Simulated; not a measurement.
**V_B in BP (F-43m): charge-transition levels and formation energies**

Wanted: the transition levels of a vacancy in BP (F-43m), from a cell of 36 host atoms with 1 B taken out.

Method: place-levels on r2SCAN runs: charge-transition levels and formation energies with image-charge correction and potential alignment at the atomic sites; PAW set soft_1.

**1. Starting point**

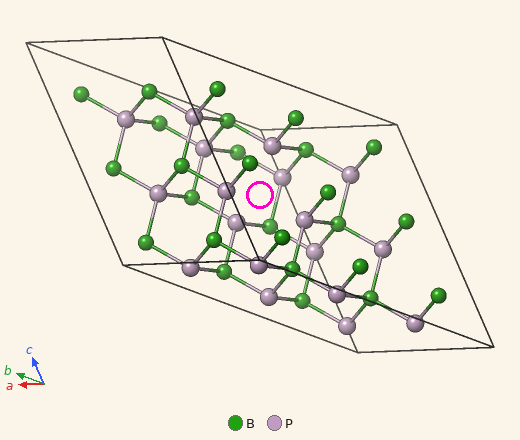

Start, viewed from a free direction; boron green, phosphorus pink. A ring marks the centre wherever it is empty. Some periodic images of atoms are drawn too.

The cell holds 35 atoms: 17 B and 18 P. Cell: a = 6.415 Å, b = 9.623 Å, c = 9.623 Å, α = 60.0°, β = 60.0°, γ = 60.0°. It derives from BP (space group F-43m). Nearest the centre at fractional (0.500, 0.333, 0.667): P4 at 1.96 Å, P22 at 1.96 Å, P6 at 1.96 Å, P10 at 1.96 Å, B9 at 3.21 Å, B11 at 3.21 Å, B32 at 3.21 Å, B5 at 3.21 Å.

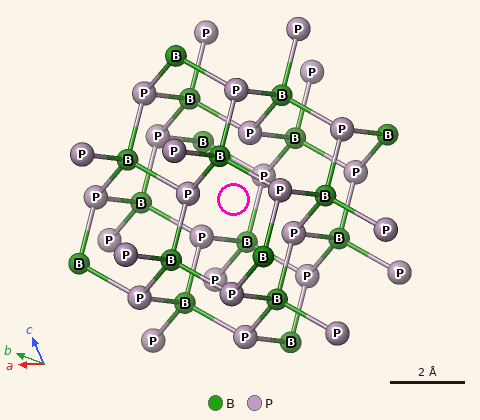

The atoms within 5 Å of the centre. A ring marks the centre wherever it is empty.

Structure file:

```xyz
35
Lattice="0.0000 4.5364 4.5364 6.8046 0.0000 6.8046 6.8046 6.8046 0.0000" Properties=species:S:1:pos:R:3 pbc="T T T"
B     0.0000    0.0000    0.0000
P     3.4023    3.4023    3.4023
B     2.2682    2.2682    0.0000
P     5.6705    5.6705    3.4023
B     4.5364    4.5364    0.0000
P     7.9386    7.9386    3.4023
B     2.2682    0.0000    2.2682
P     5.6705    3.4023    5.6705
B     4.5364    2.2682    2.2682
P     7.9386    5.6705    5.6705
B     6.8046    4.5364    2.2682
P    10.2068    7.9386    5.6705
B     4.5364    0.0000    4.5364
P     7.9386    3.4023    7.9386
B     6.8046    2.2682    4.5364
P    10.2068    5.6705    7.9386
B     9.0727    4.5364    4.5364
P    12.4750    7.9386    7.9386
B     0.0000    2.2682    2.2682
P     3.4023    5.6705    5.6705
B     2.2682    4.5364    2.2682
P     5.6705    7.9386    5.6705
B     4.5364    6.8046    2.2682
P     7.9386   10.2068    5.6705
B     2.2682    2.2682    4.5364
P     5.6705    5.6705    7.9386
B     4.5364    4.5364    4.5364
P     7.9386    7.9386    7.9386
P    10.2068   10.2068    7.9386
B     4.5364    2.2682    6.8046
P     7.9386    5.6705   10.2068
B     6.8046    4.5364    6.8046
P    10.2068    7.9386   10.2068
B     9.0727    6.8046    6.8046
P    12.4750   10.2068   10.2068
```

Screening for the image-charge correction: ε∞ = 9.31, ε0 = 9.42, computed on the host (DFPT, PBEsol, on the r2SCAN cell), and a cell off the functional's own equilibrium shifts the ionic part.

The cell's shortest repeat is 6.4 Å.

**2. Charge states**

A transition level is the Fermi level at which two charge states cost the same, so each charge needs its own total energy, at its own relaxed structure.

Random displacements of about 0.05 Å break the site symmetry at the start, so that the relaxation can reach a distorted minimum if there is one. Forces are taken at one point at (¼, ¼, ¼). The cell holds 3 electrons more than the neutral one, with a uniform background that keeps it neutral on the whole.

The sampling was tested on the host first: at the k-points planned (1x1x1 shifted 0.25 0.25 0.25) its energy lies 0.029 eV an atom from the dense-mesh value, so the final energies take a denser sampling.

One state's input; the others differ in charge, spin, start and seed, and in occupations where the table says so.

qm3.relax/input.yaml

```yaml
crystal:
  lattice:
    - [0.0, 2.26818541, 2.26818541]
    - [2.26818541, 0.0, 2.26818541]
    - [2.26818541, 2.26818541, 0.0]
  atoms:
    - { symbol: B, position: [0.0, 0.0, 0.0] }
    - { symbol: P, position: [0.75, 0.75, 0.75] }
  supercell: [2, 3, 3]
  defects: [{ vacancy: 28 }]
total_charge: -3
basis:
  ecutwfc: 500
  xc_grid: 2
hamiltonian:
  xc: r2scan
  pseudopotentials: { kind: paw, paw: { folder: soft_1 } }
kpoints:
  mp_grid: { grid: [1, 1, 1], shift: [0.25, 0.25, 0.25] }
scf:
  occupations: { method: fixed }
  max_iter: 80
output:
  forces: true
  charged_corrections: { epsilon: 9.31, static_epsilon: 9.42 }
relax:
  f_tol: 0.02
  max_steps: 80
  random_displacement: { amplitude: 0.05, seed: 4725 }
checkpoint:
  write: "../qm3.relax.run"
  compress: false
  write_wavefunctions: true
  write_every: 100000
```

The run is started by

```bash
$ dft run input.yaml --threads 4 --pin off --max-ram 7536MiB --backend cpu --events-out ev --progress --plain --runs-dir out
```

Defect states can disperse in a cell of this size, so the energy is taken again at a 2×2×2 shifted mesh, on the relaxed structure.

The run of this state that the levels use, under r2SCAN:

qm3.point/input.yaml

```yaml
crystal:
  checkpoint: "../qm3.relax.run"
  host: checkpoint
total_charge: -3
basis:
  ecutwfc: 500
  xc_grid: 2
hamiltonian:
  xc: r2scan
  pseudopotentials: { kind: paw, paw: { folder: soft_1 } }
kpoints:
  mp_grid: { grid: [2, 2, 2], shift: [0.5, 0.5, 0.5] }
scf:
  occupations: { method: fermi_dirac, width: 0.01 }
  max_iter: 80
output:
  forces: true
  eigenvalues: true
  charged_corrections:
    epsilon: 9.31
    static_epsilon: 9.42
    defect_position: [0.5, 0.333333, 0.666667]
  eigenstates: { localisation: true }
  populations: true
checkpoint:
  read: "../qm3.relax.run"
  write: "../qm3.point.run"
  compress: false
  write_wavefunctions: false
  write_every: 100000
```

Relaxations under r2SCAN at one point at (¼, ¼, ¼); times on 4 threads of AMD EPYC 9B45 (Zen 5), shared host:

```csv
charge,moment (μB),occupations,outcome,steps,largest displacement against the far atoms (Å),time
−3,0,fixed,converged,5,0.12,8.5 s
−2,1,fixed,converged,5,0.10,20 s
−1,0,fixed,converged,8,0.11,11 s
0,1,fixed,converged,6,0.07,31 s
+1,0,fixed,converged,13,0.49,19 s
−1,2,fixed,converged,5,0.05,20 s
```

Single points under r2SCAN at a 2×2×2 shifted mesh; times on 4 threads of AMD EPYC 9B45 (Zen 5), shared host:

```
charge  moment (μB)  occupations    outcome   time
    −3            0  fermi-dirac  converged  5.3 s
    −2            1  fermi-dirac  converged   19 s
    −1            0  fermi-dirac  converged    6 s
     0            1  fermi-dirac  converged   19 s
    +1            0  fermi-dirac  converged  5.5 s
    −1            2  fermi-dirac  converged   15 s
```

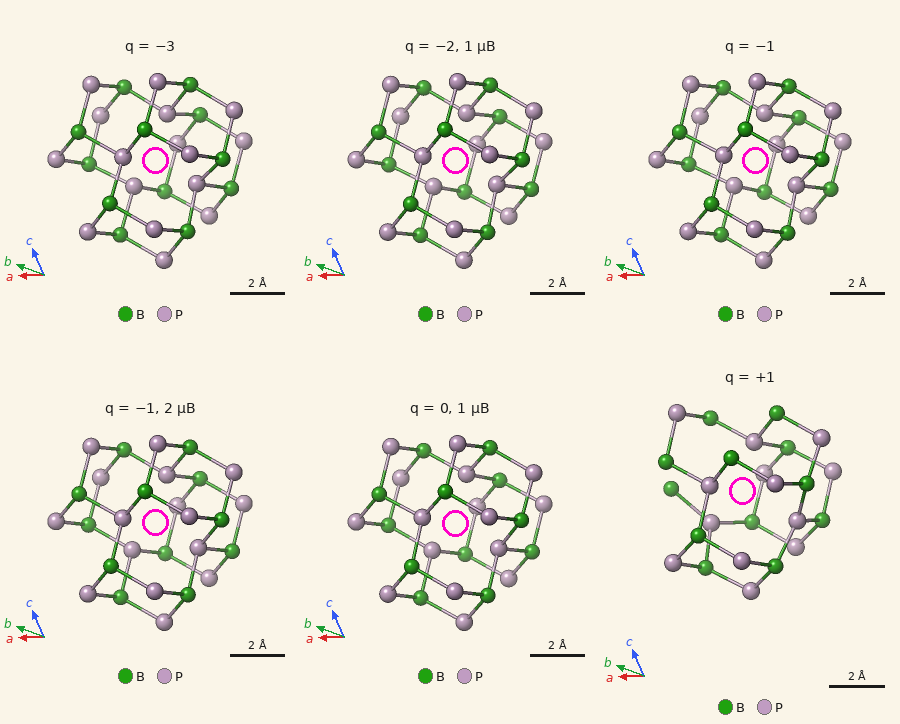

The structures near the centre after relaxation with r2SCAN, by charge. A ring marks the centre wherever it is empty.

Distances (Å) from the ideal centre to the nearest atoms after relaxation with r2SCAN:

```
charge  moment (μB)      1.      2.      3.      4.      5.      6.
    −3            0  P 1.84  P 1.86  P 1.91  P 1.92  B 3.16  B 3.16
    −2            1  P 1.86  P 1.87  P 1.93  P 1.95  B 3.17  B 3.17
    −1            0  P 1.88  P 1.89  P 1.93  P 1.96  B 3.15  B 3.16
    −1            2  P 1.94  P 1.95  P 1.96  P 1.97  B 3.18  B 3.18
     0            1  P 1.96  P 1.98  P 1.99  P 1.99  B 3.14  B 3.15
    +1            0  P 1.95  P 1.96  P 2.41  P 2.44  B 3.14  B 3.14
```

(Part 1 of 2 ends here.)

[Logs are printed without paths, hosts, clocks, repeated set-up lines and the standing remarks that a program may print on its own settings, such as how far it seeks lower states.]

[Hosts, paths, dates, database ids (printed as entryN), source tags and the programs' standing remarks are cut or masked in the printed files.]

[Where a table of states has a column of steps, it counts the stored structures, which are thinned; the runs took as many ionic steps or more.]

[A defect's name tells the site on which it was built; relaxed atoms can leave that site.]

[For some hosts the program warned that the k-mesh of the response run may be too coarse for force constants and the static dielectric constant; such warnings are not shown here.]
